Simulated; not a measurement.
# The crystal structure of ThTeO

ThTeO, tetragonal, space group P4/nmm (No. 129), with a = 4.100 Å and c = 7.502 Å. This is the relaxed structure, by PBEsol.

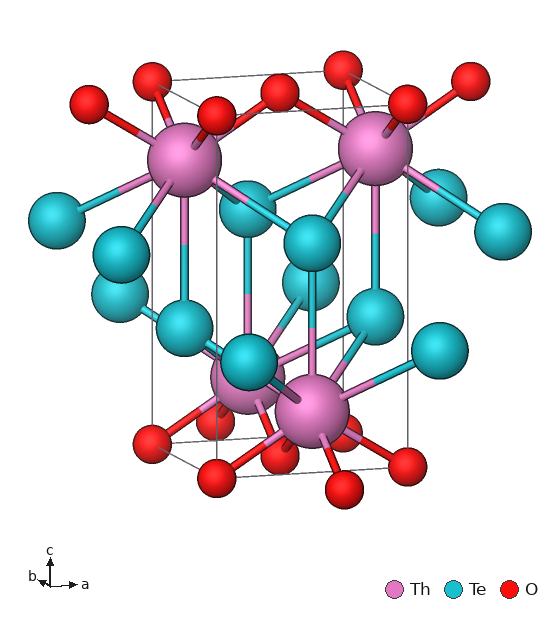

Thin lines mark the conventional cell. Atoms beyond the cell are drawn where they complete the neighbours of those inside.

Each Th has five Te and four O neighbours, four at 2.41 Å and five at 3.26–3.48 Å. Each Te is bound to five Th. Each O is bound to four Th. Taken together, the bonds run through the whole crystal in three dimensions.

The conventional cell holds 2 formula units in 126.1 Å³, which makes a density of 9.89 g/cm³. The relaxed cell's volume is 2.1 % smaller than the measured one.

The run (cell relaxation, PBEsol, ThTeO, 6 atoms, k-mesh 7×7×4, cutoff 420 eV) took 99 s on 2 threads of Arm Neoverse N1, shared host.
